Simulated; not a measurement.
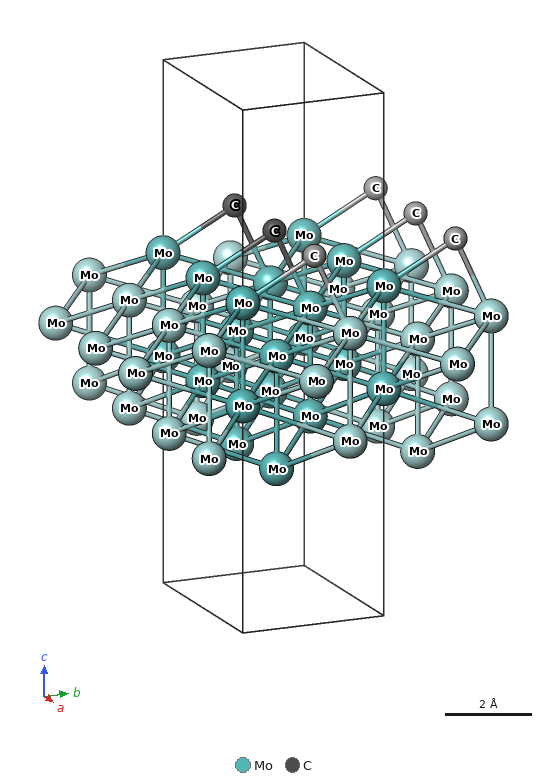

The structure as given in the input (ball-and-stick view of the 2 × 1 repeat of the cell, with the vacuum cut short, seen slightly off an axis; neighbours outside the cell are drawn fainter). An atom can appear more than once, as a periodic image.

Geometry relaxation of Mo$_{6}$C (part 1 of 2)

Mo$_{6}$C (slab, 7 atoms in the cell), computed with DFT PBEsol, scalar-relativistic, plane waves, PAW, PAW set soft_1, no spin polarisation.

The structure derives from an entry of the Crystallography Open Database. The input holds or restrains some coordinates. Forces given for the steps count only the free coordinates.

The input
```yaml
crystal:
  lattice:
    - [4.4256825775, 0.0, 0.0]
    - [-2.2128412887, 3.8327535412, 0.0]
    - [0.0, 0.0, 19.7247696083]
  atoms:
    - { symbol: Mo, position: [0.6666666667, 0.3333333333, 0.2027907083] }
    - { symbol: Mo, position: [0.3333333333, 0.6666666667, 0.2485904155] }
    - { symbol: Mo, position: [0.0, 0.0, 0.2943901228] }
    - { symbol: Mo, position: [0.6666666667, 0.3333333333, 0.3368101117] }
    - { symbol: Mo, position: [0.3333333333, 0.6666666667, 0.3772266205] }
    - { symbol: Mo, position: [0.0, 0.0, 0.4169767136] }
    - { symbol: C, position: [0.2222222222, 0.4444444444, 0.4707162513] }
basis:
  ecutwfc: 420
kpoints:
  mp_grid: { grid: [6, 6, 1] }
hamiltonian:
  xc: pbesol
  pseudopotentials: { kind: paw, paw: { folder: soft_1 } }
scf:
  occupations: { method: gaussian, width: 0.1 }
output:
  forces: true
  eigenvalues: true
relax:
  adjacent_minimum: "off"
  f_tol: 0.025
  max_steps: 16
  constraints: [{ sites: [0, 1, 2, 3, 4, 5] }, { sites: [6], fix: xy }]
efield:
  axis: 3
  dipole_correction: true
  ramp_width: 0.04
```

Machine: 1 thread of Intel Xeon @ 2.50GHz (Skylake/Cascade Lake), 192 GiB of memory available, shared host.

Command:
```bash
dft run input.yaml --threads 1 --pin off --max-ram 3072MiB --backend cpu --events-out ev --progress --plain --runs-dir out
```

What the program printed
```
Warning: [file] the record states the generating functional pbe (its physics header spells it `PBE`), which answers neither for hamiltonian.xc's functional nor for the pbesol family's — results may be inconsistent (PPs are generated against a specific XC)
Warning: [file] the record states the generating functional pbe (its physics header spells it `PBE`), which answers neither for hamiltonian.xc's functional nor for the pbesol family's — results may be inconsistent (PPs are generated against a specific XC)
Engine: dft, x86_64-unknown-linux-gnu
Pseudopotentials: kind: paw
Pseudopotential: Mo, paw, valence charge 14, recommended cutoff 420 eV (normal), [file]
Pseudopotential: C, paw, valence charge 4, recommended cutoff 420 eV (normal), [file]
Functional definition: PBEsol
  exchange = pbesol_x
  correlation = pbesol_c
Crystal: 7 atoms, lattice volume = 334.582 Å³
Basis set: ecut = 420 eV, 6635 PW (Γ), exchange–correlation on 60×60×270 points (8 copies of the dense FFT grid, shifted against one another)
Bands: 53, of which v1, the nominal top of the filled ones, is band 44 counted from 1 (43 counted from 0)
Symmetry: 2 space group operations
Space group: Cm (ITA 8), of the structure as read, at distance tolerance 6.9e-5 Å
k-points: 13 of 36 (time reversal used)
Non-local potential: Mo, projectors of the file, l = 0: 3, l = 1: 2, l = 2: 2, l = 3: 1
Non-local potential: C, projectors of the file, l = 0: 2, l = 1: 2, l = 2: 1
PAW form: soft (Blöchl's): semilocal exchange-correlation on the pseudo side does not see the compensation charge
PAW frozen core: Mo, regenerated for the run's functional, and the local potential with it (the file was generated under x = pbe(κ = 0.804, μ = 0.2195149727645171), c = pbe(β = 0.06672455060314922))
PAW frozen core: C, regenerated for the run's functional, and the local potential with it (the file was generated under x = pbe(κ = 0.804, μ = 0.2195149727645171), c = pbe(β = 0.06672455060314922))
PAW one-centre angular grid: Mo, 590 points (default); XC on 64 Gauss nodes
PAW one-centre angular grid: C, 110 points (default); XC on 64 Gauss nodes
Initial density: superposition of atomic densities (neutral atoms: chi_scale 0, normalization atom)
Initial wavefunctions: pseudopotential atomic-orbital guess
Functional: x = pbesol(κ = 0.804, μ = 0.12345679012345678), c = pbesol(β = 0.046)
SCF iter   1: F=—  HF=-29629.757109 eV  |F-HF|=—  |Δ(HF+E_count)|=         —  Δρ=7.28e-2  dr2=5.89e1  ethr=3.10e-3  p=0.000 e·Å  D=9.99e-7 V/Å  ΔV_dip=-0.00 eV  dr2_dipole=1.41e1  V_vac-E_F(+/−)=6.49/6.49 eV  ⟨swp⟩=9.6  Hψ=3429  notcnv=0
efield: sawtooth ramp at fractional position 0.8168 (placed from the atoms, in the widest stretch of the axis that holds none; the zero of the levels goes with the place), width 0.0400; the density the first Hamiltonian is built on has a dipole p = 0.000 e·Å; the dipole correction subtracts the counter field D = 9.99e-7 V/Å, which shifts the + side's vacuum level by -0.00 eV against the − side's; the planar-averaged density in the ramp window peaks in size at 2.4e-6 e/Å³
preconditioner: auto → LDOS  [metal: Δε(μ)=0.014 eV  Ē_g=4.785 eV  σ=0.100 eV  W_gap=0.08  n_scr=66 (ndim 8)  ℏωp=12.8 eV  f_vac=0.583  D(μ)=6.81/eV (n_scr^D=54)  β→1.0]
SCF iter   2: F=—  HF=-29627.590767 eV  |F-HF|=—  |Δ(HF+E_count)|=    2.17e0  Δρ=6.04e-2  dr2=7.08e1  ethr=3.10e-3  p=-0.464 e·Å  D=-2.51e-1 V/Å  ΔV_dip=4.95 eV  dr2_dipole=1.94e1  V_vac-E_F(+/−)=6.10/1.15 eV  ⟨swp⟩=6.2  Hψ=1935  notcnv=0  defer=39
SCF iter   3: F=—  HF=-29622.425610 eV  |F-HF|=—  |Δ(HF+E_count)|=    5.17e0  Δρ=1.36e-2  dr2=1.74e0  ethr=3.10e-3  p=-0.170 e·Å  D=-9.22e-2 V/Å  ΔV_dip=1.82 eV  dr2_dipole=2.47e-1  V_vac-E_F(+/−)=5.89/4.07 eV  ⟨swp⟩=5.8  Hψ=1841  notcnv=0  defer=23
SCF iter   4: F=—  HF=-29622.270162 eV  |F-HF|=—  |Δ(HF+E_count)|=   1.55e-1  Δρ=3.43e-3  dr2=8.12e-2  ethr=1.97e-3  p=-0.179 e·Å  D=-9.70e-2 V/Å  ΔV_dip=1.91 eV  dr2_dipole=1.03e-2  V_vac-E_F(+/−)=5.83/3.92 eV  ⟨swp⟩=2.5  Hψ=1039  notcnv=0  defer=23
SCF iter   5: F=—  HF=-29622.255839 eV  |F-HF|=—  |Δ(HF+E_count)|=   1.43e-2  Δρ=1.19e-3  dr2=1.05e-2  ethr=9.23e-5  p=-0.192 e·Å  D=-1.04e-1 V/Å  ΔV_dip=2.05 eV  dr2_dipole=1.16e-3  V_vac-E_F(+/−)=5.76/3.71 eV  ⟨swp⟩=3.8  Hψ=1515  notcnv=0  defer=23
SCF iter   6: F=—  HF=-29622.256221 eV  |F-HF|=—  |Δ(HF+E_count)|=   3.82e-4  Δρ=4.97e-4  dr2=2.51e-3  ethr=1.20e-5  p=-0.191 e·Å  D=-1.03e-1 V/Å  ΔV_dip=2.04 eV  dr2_dipole=5.77e-4  V_vac-E_F(+/−)=5.73/3.69 eV  ⟨swp⟩=2.6  Hψ=995  notcnv=0  defer=24
SCF iter   7: F=—  HF=-29622.256326 eV  |F-HF|=—  |Δ(HF+E_count)|=   1.05e-4  Δρ=1.70e-4  dr2=2.42e-4  ethr=2.85e-6  p=-0.190 e·Å  D=-1.03e-1 V/Å  ΔV_dip=2.03 eV  dr2_dipole=3.53e-5  V_vac-E_F(+/−)=5.70/3.68 eV  ⟨swp⟩=2.0  Hψ=884  notcnv=0  defer=23
SCF iter   8: F=—  HF=-29622.256332 eV  |F-HF|=—  |Δ(HF+E_count)|=   5.52e-6  Δρ=5.58e-5  dr2=4.77e-5  ethr=2.75e-7  p=-0.191 e·Å  D=-1.03e-1 V/Å  ΔV_dip=2.03 eV  dr2_dipole=1.19e-5  V_vac-E_F(+/−)=5.70/3.67 eV  ⟨swp⟩=2.9  Hψ=1067  notcnv=0  defer=23
SCF iter   9: F=-29622.256330 eV  HF=-29622.256336 eV  |F-HF|=6.29e-6  |Δ(HF+E_count)|=   4.36e-6  Δρ=2.46e-5  dr2=7.96e-6  ethr=1.78e-8  p=-0.191 e·Å  D=-1.03e-1 V/Å  ΔV_dip=2.04 eV  dr2_dipole=2.45e-6  V_vac-E_F(+/−)=5.70/3.66 eV  ⟨swp⟩=18.6  Hψ=3783  notcnv=0
SCF 1 converged in 9 iterations: F = -29622.256330 eV  dr2 = 7.96e-6
  greatest PAW one-centre occupation: 0.999 electrons in one spin orbital (limit 2), on the Mo atom at site 4 (counted from 0), in its partial waves of l = 0
relax step   1: F+E_penalty+E_count = -29622.25632987 eV  Δ(F+E_penalty+E_count) = +0.000e0 eV  max|allowed force component| = 2.418e0 eV/Å  Δτ_max = 0.0000 Å  (9 SCF iters, dr2 threshold 1.56e-5 eV, accepted)
Initial density: handed on by an earlier stage of this run
Initial wavefunctions: those handed on with the density
iter 1 solved again at ethr=1.17e-4 eV; its pass at ethr=3.10e-3 eV (dr2=1.03e-1 eV) is discarded
SCF iter   1: F=—  HF=-29622.467535 eV  |F-HF|=—  |Δ(HF+E_count)|=         —  Δρ=4.54e-3  dr2=1.07e-1  ethr=1.17e-4  p=-0.191 e·Å  D=-1.03e-1 V/Å  ΔV_dip=2.04 eV  dr2_dipole=4.22e-4  V_vac-E_F(+/−)=5.70/3.67 eV  ⟨swp⟩=2.0  Hψ=2274  notcnv=0  defer=23
efield: sawtooth ramp at fractional position 0.8168 (handed on by an earlier solve), width 0.0400; the density the first Hamiltonian is built on has a dipole p = -0.191 e·Å; the dipole correction subtracts the counter field D = -1.03e-1 V/Å, which shifts the + side's vacuum level by +2.04 eV against the − side's; the planar-averaged density in the ramp window peaks in size at 2.9e-6 e/Å³
preconditioner: auto → LDOS  [metal: Δε(μ)=0.041 eV  Ē_g=4.118 eV  σ=0.100 eV  W_gap=0.23  n_scr=66 (ndim 8)  ℏωp=12.8 eV  f_vac=0.598  D(μ)=5.81/eV (n_scr^D=40)  β→1.0]
SCF iter   2: F=—  HF=-29622.457080 eV  |F-HF|=—  |Δ(HF+E_count)|=   1.05e-2  Δρ=3.54e-3  dr2=7.96e-2  ethr=1.17e-4  p=-0.160 e·Å  D=-8.63e-2 V/Å  ΔV_dip=1.70 eV  dr2_dipole=2.02e-3  V_vac-E_F(+/−)=5.37/3.67 eV  ⟨swp⟩=3.4  Hψ=1428  notcnv=0  defer=23
SCF iter   3: F=—  HF=-29622.440264 eV  |F-HF|=—  |Δ(HF+E_count)|=   1.68e-2  Δρ=4.56e-4  dr2=1.50e-3  ethr=9.05e-5  p=-0.168 e·Å  D=-9.07e-2 V/Å  ΔV_dip=1.79 eV  dr2_dipole=1.04e-4  V_vac-E_F(+/−)=5.46/3.67 eV  ⟨swp⟩=2.0  Hψ=981  notcnv=0  defer=23
SCF iter   4: F=—  HF=-29622.440299 eV  |F-HF|=—  |Δ(HF+E_count)|=   3.51e-5  Δρ=1.57e-4  dr2=1.36e-4  ethr=1.71e-6  p=-0.167 e·Å  D=-9.02e-2 V/Å  ΔV_dip=1.78 eV  dr2_dipole=5.37e-6  V_vac-E_F(+/−)=5.45/3.67 eV  ⟨swp⟩=2.7  Hψ=1202  notcnv=0  defer=23
SCF iter   5: F=-29622.440270 eV  HF=-29622.440284 eV  |F-HF|=1.38e-5  |Δ(HF+E_count)|=   1.51e-5  Δρ=5.71e-5  dr2=2.17e-5  ethr=1.14e-7  p=-0.166 e·Å  D=-8.99e-2 V/Å  ΔV_dip=1.77 eV  dr2_dipole=2.02e-9  V_vac-E_F(+/−)=5.44/3.67 eV  ⟨swp⟩=13.2  Hψ=3609  notcnv=0
SCF 2 converged in 5 iterations: F = -29622.440270 eV  dr2 = 2.17e-5
relax step   2: F+E_penalty+E_count = -29622.44027024 eV  Δ(F+E_penalty+E_count) = -1.839e-1 eV  max|allowed force component| = 7.691e-1 eV/Å  Δτ_max = 0.1110 Å  (5 SCF iters, dr2 threshold 1.00e-4 eV, accepted)
SCF iter   1: F=—  HF=-29622.460086 eV  |F-HF|=—  |Δ(HF+E_count)|=         —  Δρ=1.99e-3  dr2=2.15e-2  ethr=1.99e-4  p=-0.166 e·Å  D=-8.99e-2 V/Å  ΔV_dip=1.77 eV  dr2_dipole=4.52e-5  V_vac-E_F(+/−)=5.45/3.68 eV  ⟨swp⟩=2.1  Hψ=1254  notcnv=0  defer=22
efield: sawtooth ramp at fractional position 0.8168 (handed on by an earlier solve), width 0.0400; the density the first Hamiltonian is built on has a dipole p = -0.166 e·Å; the dipole correction subtracts the counter field D = -8.99e-2 V/Å, which shifts the + side's vacuum level by +1.77 eV against the − side's; the planar-averaged density in the ramp window peaks in size at 2.9e-6 e/Å³
preconditioner: auto → LDOS  [metal: Δε(μ)=0.044 eV  Ē_g=4.134 eV  σ=0.100 eV  W_gap=0.24  n_scr=66 (ndim 8)  ℏωp=12.8 eV  f_vac=0.599  D(μ)=5.63/eV (n_scr^D=28)  β→1.0]
SCF iter   2: F=—  HF=-29622.458691 eV  |F-HF|=—  |Δ(HF+E_count)|=   1.40e-3  Δρ=1.61e-3  dr2=1.65e-2  ethr=2.44e-5  p=-0.151 e·Å  D=-8.17e-2 V/Å  ΔV_dip=1.61 eV  dr2_dipole=4.30e-5  V_vac-E_F(+/−)=5.29/3.68 eV  ⟨swp⟩=3.2  Hψ=1362  notcnv=0  defer=21
SCF iter   3: F=—  HF=-29622.455219 eV  |F-HF|=—  |Δ(HF+E_count)|=   3.47e-3  Δρ=2.79e-4  dr2=5.64e-4  ethr=1.87e-5  p=-0.156 e·Å  D=-8.43e-2 V/Å  ΔV_dip=1.66 eV  dr2_dipole=1.07e-5  V_vac-E_F(+/−)=5.35/3.68 eV  ⟨swp⟩=2.0  Hψ=934  notcnv=0  defer=21
SCF iter   4: F=—  HF=-29622.455129 eV  |F-HF|=—  |Δ(HF+E_count)|=   9.04e-5  Δρ=8.05e-5  dr2=3.86e-5  ethr=6.40e-7  p=-0.155 e·Å  D=-8.41e-2 V/Å  ΔV_dip=1.66 eV  dr2_dipole=1.80e-6  V_vac-E_F(+/−)=5.34/3.68 eV  ⟨swp⟩=3.2  Hψ=1251  notcnv=0  defer=21
SCF iter   5: F=-29622.455126 eV  HF=-29622.455129 eV  |F-HF|=2.99e-6  |Δ(HF+E_count)|=   6.35e-7  Δρ=2.76e-5  dr2=5.24e-6  ethr=4.20e-8  p=-0.155 e·Å  D=-8.39e-2 V/Å  ΔV_dip=1.66 eV  dr2_dipole=1.24e-7  V_vac-E_F(+/−)=5.34/3.68 eV  ⟨swp⟩=13.2  Hψ=3306  notcnv=0
SCF 3 converged in 5 iterations: F = -29622.455126 eV  dr2 = 5.24e-6
relax step   3: F+E_penalty+E_count = -29622.45512629 eV  Δ(F+E_penalty+E_count) = -1.486e-2 eV  max|allowed force component| = 1.296e-1 eV/Å  Δτ_max = 0.0449 Å  (5 SCF iters, dr2 threshold 3.70e-5 eV, accepted)
SCF iter   1: F=—  HF=-29622.455200 eV  |F-HF|=—  |Δ(HF+E_count)|=         —  Δρ=2.64e-4  dr2=3.70e-4  ethr=4.35e-6  p=-0.155 e·Å  D=-8.39e-2 V/Å  ΔV_dip=1.66 eV  dr2_dipole=1.21e-6  V_vac-E_F(+/−)=5.34/3.68 eV  ⟨swp⟩=2.0  Hψ=1156  notcnv=0
efield: sawtooth ramp at fractional position 0.8168 (handed on by an earlier solve), width 0.0400; the density the first Hamiltonian is built on has a dipole p = -0.155 e·Å; the dipole correction subtracts the counter field D = -8.39e-2 V/Å, which shifts the + side's vacuum level by +1.66 eV against the − side's; the planar-averaged density in the ramp window peaks in size at 2.8e-6 e/Å³
preconditioner: auto → LDOS  [metal: Δε(μ)=0.046 eV  Ē_g=4.123 eV  σ=0.100 eV  W_gap=0.25  n_scr=66 (ndim 8)  ℏωp=12.8 eV  f_vac=0.599  D(μ)=5.55/eV (n_scr^D=28)  β→1.0]
SCF iter   2: F=—  HF=-29622.455591 eV  |F-HF|=—  |Δ(HF+E_count)|=   3.91e-4  Δρ=2.18e-4  dr2=3.07e-4  ethr=4.21e-7  p=-0.157 e·Å  D=-8.49e-2 V/Å  ΔV_dip=1.68 eV  dr2_dipole=2.37e-6  V_vac-E_F(+/−)=5.36/3.68 eV  ⟨swp⟩=3.2  Hψ=1428  notcnv=0
SCF iter   3: F=—  HF=-29622.455524 eV  |F-HF|=—  |Δ(HF+E_count)|=   6.68e-5  Δρ=2.94e-5  dr2=5.79e-6  ethr=3.49e-7  p=-0.156 e·Å  D=-8.46e-2 V/Å  ΔV_dip=1.67 eV  dr2_dipole=1.91e-7  V_vac-E_F(+/−)=5.35/3.68 eV  ⟨swp⟩=2.0  Hψ=942  notcnv=0
SCF iter   4: F=-29622.455524 eV  HF=-29622.455524 eV  |F-HF|=2.19e-7  |Δ(HF+E_count)|=   4.90e-7  Δρ=9.14e-6  dr2=4.16e-7  ethr=1.19e-9  p=-0.156 e·Å  D=-8.46e-2 V/Å  ΔV_dip=1.67 eV  dr2_dipole=1.16e-8  V_vac-E_F(+/−)=5.35/3.68 eV  ⟨swp⟩=11.6  Hψ=3452  notcnv=0
SCF 4 converged in 4 iterations: F = -29622.455524 eV  dr2 = 4.16e-7
relax step   4: F+E_penalty+E_count = -29622.45552377 eV  Δ(F+E_penalty+E_count) = -3.975e-4 eV  max|allowed force component| = 2.233e-3 eV/Å  Δτ_max = 0.0060 Å  (4 SCF iters, dr2 threshold 1.05e-6 eV, accepted)
iter 1 solved again at ethr=4.79e-10 eV; its pass at ethr=3.10e-3 eV (dr2=4.21e-7 eV) is discarded
SCF iter   1: F=—  HF=-29622.455539 eV  |F-HF|=—  |Δ(HF+E_count)|=         —  Δρ=9.16e-6  dr2=4.20e-7  ethr=4.79e-10  p=-0.156 e·Å  D=-8.46e-2 V/Å  ΔV_dip=1.67 eV  dr2_dipole=1.25e-8  V_vac-E_F(+/−)=5.35/3.68 eV  ⟨swp⟩=1.0  Hψ=1690  notcnv=0
efield: sawtooth ramp at fractional position 0.8168 (handed on by an earlier solve), width 0.0400; the density the first Hamiltonian is built on has a dipole p = -0.156 e·Å; the dipole correction subtracts the counter field D = -8.46e-2 V/Å, which shifts the + side's vacuum level by +1.67 eV against the − side's; the planar-averaged density in the ramp window peaks in size at 2.8e-6 e/Å³
preconditioner: auto → LDOS  [metal: Δε(μ)=0.045 eV  Ē_g=4.124 eV  σ=0.100 eV  W_gap=0.25  n_scr=66 (ndim 8)  ℏωp=12.8 eV  f_vac=0.599  D(μ)=5.56/eV (n_scr^D=28)  β→1.0]
SCF iter   2: F=—  HF=-29622.455524 eV  |F-HF|=—  |Δ(HF+E_count)|=   1.48e-5  Δρ=9.97e-6  dr2=6.55e-7  ethr=4.77e-10  p=-0.156 e·Å  D=-8.46e-2 V/Å  ΔV_dip=1.67 eV  dr2_dipole=8.52e-9  V_vac-E_F(+/−)=5.35/3.68 eV  ⟨swp⟩=2.0  Hψ=1169  notcnv=0
SCF iter   3: F=-29622.455524 eV  HF=-29622.455524 eV  |F-HF|=1.90e-8  |Δ(HF+E_count)|=   5.87e-8  Δρ=1.92e-6  dr2=2.68e-8  ethr=1.14e-10  p=-0.156 e·Å  D=-8.46e-2 V/Å  ΔV_dip=1.67 eV  dr2_dipole=1.32e-9  V_vac-E_F(+/−)=5.35/3.68 eV  ⟨swp⟩=4.3  Hψ=2935  notcnv=0
SCF 5 converged in 3 iterations: F = -29622.455524 eV  dr2 = 2.68e-8
relax step   5: F+E_penalty+E_count = -29622.45552404 eV  Δ(F+E_penalty+E_count) = -2.670e-7 eV  max|allowed force component| = 1.914e-3 eV/Å  Δτ_max = 0.0000 Å  (3 SCF iters, accepted)
```

Run time: the PBEsol relaxation behind this (7 atoms in its input) needed 1.8 min (wall time) on one thread of Intel Xeon Platinum 8259CL (Skylake/Cascade Lake). The machine was shared with other jobs. The program was a development build.
